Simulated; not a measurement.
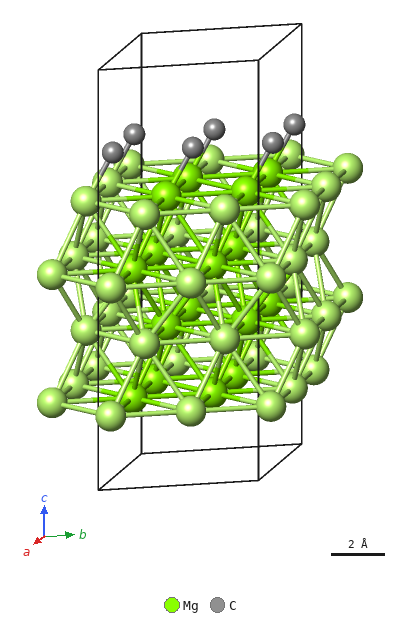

Fig. 1: The starting structure (ball-and-stick view of the 2 × 2 repeat of the cell, with the vacuum cut short, seen slightly off an axis; neighbours outside the cell are drawn fainter). An atom can appear more than once, as a periodic image.

Mg4C: geometry relaxation (part 1 of 2)

The run: geometry relaxation of Mg4C (slab, 5 atoms in the cell). Method and program: DFT LDA, scalar-relativistic, plane waves, PAW, no spin polarisation.

The structure derives from an entry of the Crystallography Open Database. The input holds or restrains some coordinates. Forces given for the steps count only the free coordinates.

Log
```
Engine: dft, aarch64-unknown-linux-gnu
Pseudopotentials: kind: paw
Pseudopotential: Mg, paw, valence charge 10, recommended cutoff 420 eV (normal), Mg.paw
Pseudopotential: C, paw, valence charge 4, recommended cutoff 420 eV (normal), C.paw
Functional definition: SPW92
  exchange = slater_x
  correlation = pw_c
Crystal: 5 atoms, lattice volume = 197.737 Å³
Basis set: ecut = 420 eV, 3833 PW (Γ)
Bands: 27, of which v1, the nominal top of the filled ones, is band 22 counted from 1 (21 counted from 0)
Symmetry: 1 space group operations
Space group: P1 (ITA 1), of the structure as read, at distance tolerance 5.8e-5 Å
k-points: 41 of 81 (time reversal used)
Non-local potential: Mg, projectors of the file, l = 0: 3, l = 1: 2, l = 2: 1
Non-local potential: C, projectors of the file, l = 0: 2, l = 1: 2, l = 2: 1
PAW form: soft (Blöchl's): semilocal exchange-correlation on the pseudo side does not see the compensation charge
PAW frozen core: Mg, regenerated for the run's functional, and the local potential with it (the file was generated under x = pbe(κ = 0.804, μ = 0.2195149727645171), c = pbe(β = 0.06672455060314922))
PAW frozen core: C, regenerated for the run's functional, and the local potential with it (the file was generated under x = pbe(κ = 0.804, μ = 0.2195149727645171), c = pbe(β = 0.06672455060314922))
PAW one-centre angular grid: Mg, 110 points (default); XC on 64 Gauss nodes
PAW one-centre angular grid: C, 110 points (default); XC on 64 Gauss nodes
Initial density: superposition of atomic densities (neutral atoms: chi_scale 0, normalization atom), corrected by the library's trained network
Initial wavefunctions: pseudopotential atomic-orbital guess
Functional: x = slater, c = lda
SCF iter   1: F=—  HF=-7842.997009 eV  |F-HF|=—  |Δ(HF+E_count)|=         —  Δρ=1.33e-2  dr2=4.84e0  ethr=1.77e-3  p=-0.171 e·Å  D=-1.56e-1 V/Å  ΔV_dip=3.60 eV  dr2_dipole=3.08e0  V_vac-E_F(+/−)=7.36/3.76 eV  ⟨swp⟩=10.0  Hψ=6100  notcnv=0
efield: sawtooth ramp at fractional position 0.8572 (placed from the atoms, in the widest stretch of the axis that holds none; the zero of the levels goes with the place), width 0.0400; the density the first Hamiltonian is built on has a dipole p = -0.171 e·Å; the dipole correction subtracts the counter field D = -1.56e-1 V/Å, which shifts the + side's vacuum level by +3.60 eV against the − side's; the planar-averaged density in the ramp window peaks in size at 4.4e-5 e/Å³
preconditioner: auto → LDOS  [metal: Δε(μ)=0.025 eV  Ē_g=5.099 eV  σ=0.100 eV  W_gap=0.14  n_scr=14 (ndim 8)  ℏωp=9.1 eV  f_vac=0.442  D(μ)=3.73/eV (n_scr^D=12)  β→1.0]
SCF iter   2: F=—  HF=-7842.882681 eV  |F-HF|=—  |Δ(HF+E_count)|=   1.14e-1  Δρ=5.00e-3  dr2=3.57e-1  ethr=1.77e-3  p=-0.153 e·Å  D=-1.40e-1 V/Å  ΔV_dip=3.24 eV  dr2_dipole=1.99e-1  V_vac-E_F(+/−)=7.28/4.04 eV  ⟨swp⟩=2.0  Hψ=1579  notcnv=0  defer=18
SCF iter   3: F=—  HF=-7842.872808 eV  |F-HF|=—  |Δ(HF+E_count)|=   9.87e-3  Δρ=2.22e-3  dr2=1.26e-2  ethr=8.12e-4  p=-0.159 e·Å  D=-1.46e-1 V/Å  ΔV_dip=3.36 eV  dr2_dipole=4.97e-4  V_vac-E_F(+/−)=7.28/3.92 eV  ⟨swp⟩=2.0  Hψ=1260  notcnv=0  defer=18
SCF iter   4: F=—  HF=-7842.868585 eV  |F-HF|=—  |Δ(HF+E_count)|=   4.22e-3  Δρ=7.46e-4  dr2=2.85e-3  ethr=2.86e-5  p=-0.159 e·Å  D=-1.45e-1 V/Å  ΔV_dip=3.35 eV  dr2_dipole=5.09e-5  V_vac-E_F(+/−)=7.30/3.95 eV  ⟨swp⟩=2.0  Hψ=2012  notcnv=0  defer=18
SCF iter   5: F=—  HF=-7842.868351 eV  |F-HF|=—  |Δ(HF+E_count)|=   2.35e-4  Δρ=3.67e-4  dr2=5.94e-4  ethr=6.47e-6  p=-0.160 e·Å  D=-1.46e-1 V/Å  ΔV_dip=3.37 eV  dr2_dipole=2.06e-4  V_vac-E_F(+/−)=7.32/3.94 eV  ⟨swp⟩=2.0  Hψ=1314  notcnv=0  defer=18
SCF iter   6: F=—  HF=-7842.868325 eV  |F-HF|=—  |Δ(HF+E_count)|=   2.58e-5  Δρ=1.34e-4  dr2=1.15e-4  ethr=1.35e-6  p=-0.160 e·Å  D=-1.46e-1 V/Å  ΔV_dip=3.37 eV  dr2_dipole=3.13e-5  V_vac-E_F(+/−)=7.32/3.95 eV  ⟨swp⟩=2.0  Hψ=1214  notcnv=0  defer=18
SCF iter   7: F=—  HF=-7842.868319 eV  |F-HF|=—  |Δ(HF+E_count)|=   5.36e-6  Δρ=4.21e-5  dr2=4.54e-5  ethr=2.62e-7  p=-0.160 e·Å  D=-1.46e-1 V/Å  ΔV_dip=3.37 eV  dr2_dipole=2.40e-5  V_vac-E_F(+/−)=7.32/3.95 eV  ⟨swp⟩=2.0  Hψ=1339  notcnv=0  defer=18
SCF iter   8: F=-7842.868318 eV  HF=-7842.868319 eV  |F-HF|=1.15e-6  |Δ(HF+E_count)|=   7.45e-7  Δρ=1.43e-5  dr2=1.36e-6  ethr=3.55e-8  p=-0.160 e·Å  D=-1.46e-1 V/Å  ΔV_dip=3.37 eV  dr2_dipole=3.49e-7  V_vac-E_F(+/−)=7.32/3.95 eV  ⟨swp⟩=7.1  Hψ=4441  notcnv=0
SCF 1 converged in 8 iterations: F = -7842.868318 eV  dr2 = 1.36e-6
  greatest PAW one-centre occupation: 1.000 electrons in one spin orbital (limit 2), on the Mg atom at site 3 (counted from 0), in its partial waves of l = 1
relax step   1: F+E_penalty+E_count = -7842.86831750 eV  Δ(F+E_penalty+E_count) = +0.000e0 eV  max|allowed force component| = 5.071e-1 eV/Å  Δτ_max = 0.0000 Å  (8 SCF iters, dr2 threshold 1.56e-5 eV, accepted)
Initial density: handed on by an earlier stage of this run
Initial wavefunctions: those handed on with the density
iter 1 solved again at ethr=6.70e-4 eV; its pass at ethr=3.10e-3 eV (dr2=2.95e-1 eV) is discarded
SCF iter   1: F=—  HF=-7842.892003 eV  |F-HF|=—  |Δ(HF+E_count)|=         —  Δρ=3.50e-3  dr2=2.96e-1  ethr=6.70e-4  p=-0.160 e·Å  D=-1.46e-1 V/Å  ΔV_dip=3.37 eV  dr2_dipole=1.72e-1  V_vac-E_F(+/−)=7.37/4.00 eV  ⟨swp⟩=1.0  Hψ=3389  notcnv=0  defer=17
efield: sawtooth ramp at fractional position 0.8572 (handed on by an earlier solve), width 0.0400; the density the first Hamiltonian is built on has a dipole p = -0.160 e·Å; the dipole correction subtracts the counter field D = -1.46e-1 V/Å, which shifts the + side's vacuum level by +3.37 eV against the − side's; the planar-averaged density in the ramp window peaks in size at 4.6e-6 e/Å³
preconditioner: auto → LDOS  [metal: Δε(μ)=0.006 eV  Ē_g=5.132 eV  σ=0.100 eV  W_gap=0.03  n_scr=14 (ndim 8)  ℏωp=9.1 eV  f_vac=0.441  D(μ)=4.62/eV (n_scr^D=14)  β→1.0]
SCF iter   2: F=—  HF=-7842.887147 eV  |F-HF|=—  |Δ(HF+E_count)|=   4.86e-3  Δρ=7.22e-4  dr2=5.88e-3  ethr=6.70e-4  p=-0.162 e·Å  D=-1.48e-1 V/Å  ΔV_dip=3.42 eV  dr2_dipole=2.67e-3  V_vac-E_F(+/−)=7.37/3.95 eV  ⟨swp⟩=1.0  Hψ=1090  notcnv=0  defer=17
SCF iter   3: F=—  HF=-7842.887271 eV  |F-HF|=—  |Δ(HF+E_count)|=   1.24e-4  Δρ=4.98e-4  dr2=3.03e-3  ethr=1.34e-5  p=-0.162 e·Å  D=-1.48e-1 V/Å  ΔV_dip=3.41 eV  dr2_dipole=9.92e-4  V_vac-E_F(+/−)=7.36/3.95 eV  ⟨swp⟩=2.0  Hψ=1274  notcnv=0  defer=17
SCF iter   4: F=—  HF=-7842.887120 eV  |F-HF|=—  |Δ(HF+E_count)|=   1.51e-4  Δρ=1.02e-4  dr2=4.33e-5  ethr=6.88e-6  p=-0.161 e·Å  D=-1.48e-1 V/Å  ΔV_dip=3.40 eV  dr2_dipole=1.82e-6  V_vac-E_F(+/−)=7.36/3.95 eV  ⟨swp⟩=1.7  Hψ=1178  notcnv=0  defer=17
SCF iter   5: F=-7842.887120 eV  HF=-7842.887126 eV  |F-HF|=5.42e-6  |Δ(HF+E_count)|=   5.61e-6  Δρ=2.90e-5  dr2=7.07e-6  ethr=3.65e-8  p=-0.161 e·Å  D=-1.47e-1 V/Å  ΔV_dip=3.39 eV  dr2_dipole=4.10e-7  V_vac-E_F(+/−)=7.35/3.95 eV  ⟨swp⟩=10.2  Hψ=4938  notcnv=0
SCF 2 converged in 5 iterations: F = -7842.887120 eV  dr2 = 7.07e-6
relax step   2: F+E_penalty+E_count = -7842.88712039 eV  Δ(F+E_penalty+E_count) = -1.880e-2 eV  max|allowed force component| = 2.391e-1 eV/Å  Δτ_max = 0.0500 Å  (5 SCF iters, dr2 threshold 1.61e-5 eV, accepted)
iter 1 solved again at ethr=2.95e-4 eV; its pass at ethr=3.10e-3 eV (dr2=1.30e-1 eV) is discarded
SCF iter   1: F=—  HF=-7842.893946 eV  |F-HF|=—  |Δ(HF+E_count)|=         —  Δρ=2.34e-3  dr2=1.30e-1  ethr=2.95e-4  p=-0.161 e·Å  D=-1.47e-1 V/Å  ΔV_dip=3.39 eV  dr2_dipole=7.54e-2  V_vac-E_F(+/−)=7.38/3.99 eV  ⟨swp⟩=1.0  Hψ=3338  notcnv=0  defer=17
efield: sawtooth ramp at fractional position 0.8572 (handed on by an earlier solve), width 0.0400; the density the first Hamiltonian is built on has a dipole p = -0.161 e·Å; the dipole correction subtracts the counter field D = -1.47e-1 V/Å, which shifts the + side's vacuum level by +3.39 eV against the − side's; the planar-averaged density in the ramp window peaks in size at 4.7e-6 e/Å³
preconditioner: auto → LDOS  [metal: Δε(μ)=0.005 eV  Ē_g=5.141 eV  σ=0.100 eV  W_gap=0.03  n_scr=14 (ndim 8)  ℏωp=9.1 eV  f_vac=0.443  D(μ)=4.69/eV (n_scr^D=14)  β→1.0]
SCF iter   2: F=—  HF=-7842.891622 eV  |F-HF|=—  |Δ(HF+E_count)|=   2.32e-3  Δρ=5.51e-4  dr2=3.24e-3  ethr=2.95e-4  p=-0.162 e·Å  D=-1.48e-1 V/Å  ΔV_dip=3.42 eV  dr2_dipole=1.45e-3  V_vac-E_F(+/−)=7.38/3.96 eV  ⟨swp⟩=1.0  Hψ=1090  notcnv=0  defer=17
SCF iter   3: F=—  HF=-7842.891782 eV  |F-HF|=—  |Δ(HF+E_count)|=   1.60e-4  Δρ=4.02e-4  dr2=2.02e-3  ethr=7.37e-6  p=-0.162 e·Å  D=-1.48e-1 V/Å  ΔV_dip=3.42 eV  dr2_dipole=7.27e-4  V_vac-E_F(+/−)=7.37/3.96 eV  ⟨swp⟩=2.0  Hψ=1294  notcnv=0  defer=17
SCF iter   4: F=—  HF=-7842.891682 eV  |F-HF|=—  |Δ(HF+E_count)|=   1.00e-4  Δρ=7.43e-5  dr2=2.43e-5  ethr=4.59e-6  p=-0.162 e·Å  D=-1.48e-1 V/Å  ΔV_dip=3.41 eV  dr2_dipole=4.72e-7  V_vac-E_F(+/−)=7.37/3.96 eV  ⟨swp⟩=1.7  Hψ=1172  notcnv=0  defer=17
SCF iter   5: F=-7842.891687 eV  HF=-7842.891689 eV  |F-HF|=1.83e-6  |Δ(HF+E_count)|=   6.91e-6  Δρ=2.11e-5  dr2=3.25e-6  ethr=8.12e-9  p=-0.161 e·Å  D=-1.48e-1 V/Å  ΔV_dip=3.40 eV  dr2_dipole=3.90e-10  V_vac-E_F(+/−)=7.36/3.96 eV  ⟨swp⟩=10.6  Hψ=5160  notcnv=0
SCF 3 converged in 5 iterations: F = -7842.891687 eV  dr2 = 3.25e-6
relax step   3: F+E_penalty+E_count = -7842.89168691 eV  Δ(F+E_penalty+E_count) = -4.567e-3 eV  max|allowed force component| = 2.716e-2 eV/Å  Δτ_max = 0.0340 Å  (5 SCF iters, dr2 threshold 3.57e-6 eV, accepted)
SCF iter   1: F=—  HF=-7842.891805 eV  |F-HF|=—  |Δ(HF+E_count)|=         —  Δρ=2.80e-4  dr2=1.85e-3  ethr=4.37e-5  p=-0.161 e·Å  D=-1.48e-1 V/Å  ΔV_dip=3.40 eV  dr2_dipole=1.04e-3  V_vac-E_F(+/−)=7.37/3.96 eV  ⟨swp⟩=1.0  Hψ=1763  notcnv=0
efield: sawtooth ramp at fractional position 0.8572 (handed on by an earlier solve), width 0.0400; the density the first Hamiltonian is built on has a dipole p = -0.161 e·Å; the dipole correction subtracts the counter field D = -1.48e-1 V/Å, which shifts the + side's vacuum level by +3.40 eV against the − side's; the planar-averaged density in the ramp window peaks in size at 4.8e-6 e/Å³
preconditioner: auto → LDOS  [metal: Δε(μ)=0.003 eV  Ē_g=5.137 eV  σ=0.100 eV  W_gap=0.02  n_scr=14 (ndim 8)  ℏωp=9.1 eV  f_vac=0.443  D(μ)=4.70/eV (n_scr^D=14)  β→1.0]
SCF iter   2: F=—  HF=-7842.891757 eV  |F-HF|=—  |Δ(HF+E_count)|=   4.82e-5  Δρ=7.21e-5  dr2=5.80e-5  ethr=4.20e-6  p=-0.161 e·Å  D=-1.48e-1 V/Å  ΔV_dip=3.41 eV  dr2_dipole=2.36e-5  V_vac-E_F(+/−)=7.36/3.96 eV  ⟨swp⟩=1.0  Hψ=1435  notcnv=0
SCF iter   3: F=—  HF=-7842.891743 eV  |F-HF|=—  |Δ(HF+E_count)|=   1.40e-5  Δρ=5.52e-5  dr2=3.64e-5  ethr=1.32e-7  p=-0.161 e·Å  D=-1.48e-1 V/Å  ΔV_dip=3.40 eV  dr2_dipole=1.30e-5  V_vac-E_F(+/−)=7.36/3.96 eV  ⟨swp⟩=2.0  Hψ=1305  notcnv=0
SCF iter   4: F=—  HF=-7842.891741 eV  |F-HF|=—  |Δ(HF+E_count)|=   1.57e-6  Δρ=1.13e-5  dr2=6.45e-7  ethr=8.28e-8  p=-0.161 e·Å  D=-1.48e-1 V/Å  ΔV_dip=3.40 eV  dr2_dipole=1.80e-8  V_vac-E_F(+/−)=7.36/3.96 eV  ⟨swp⟩=1.7  Hψ=1192  notcnv=0
SCF iter   5: F=—  HF=-7842.891741 eV  |F-HF|=—  |Δ(HF+E_count)|=   2.95e-7  Δρ=3.77e-6  dr2=1.12e-7  ethr=2.27e-10  p=-0.161 e·Å  D=-1.47e-1 V/Å  ΔV_dip=3.40 eV  dr2_dipole=2.03e-8  V_vac-E_F(+/−)=7.36/3.96 eV  ⟨swp⟩=8.7  Hψ=4570  notcnv=0
SCF iter   6: F=-7842.891741 eV  HF=-7842.891741 eV  |F-HF|=2.34e-8  |Δ(HF+E_count)|=   1.60e-8  Δρ=1.86e-6  dr2=2.54e-8  ethr=2.27e-10  p=-0.161 e·Å  D=-1.47e-1 V/Å  ΔV_dip=3.40 eV  dr2_dipole=1.11e-8  V_vac-E_F(+/−)=7.36/3.96 eV  ⟨swp⟩=5.2  Hψ=3409  notcnv=0
SCF 4 converged in 6 iterations: F = -7842.891741 eV  dr2 = 2.54e-8
relax step   4: F+E_penalty+E_count = -7842.89174147 eV  Δ(F+E_penalty+E_count) = -5.456e-5 eV  max|allowed force component| = 9.678e-4 eV/Å  Δτ_max = 0.0041 Å  (6 SCF iters, accepted)
```

Timing: the LDA relaxation behind this (5 atoms in its input) needed 2 min (wall time) on one thread of Arm Neoverse N1, with a peak memory of 0.45 GiB. Command: `dft run input.yaml --threads 1 --pin off --max-ram 3072MiB --backend cpu --events-out ev --progress --plain --runs-dir out`. The host was shared, and the program was a development build.
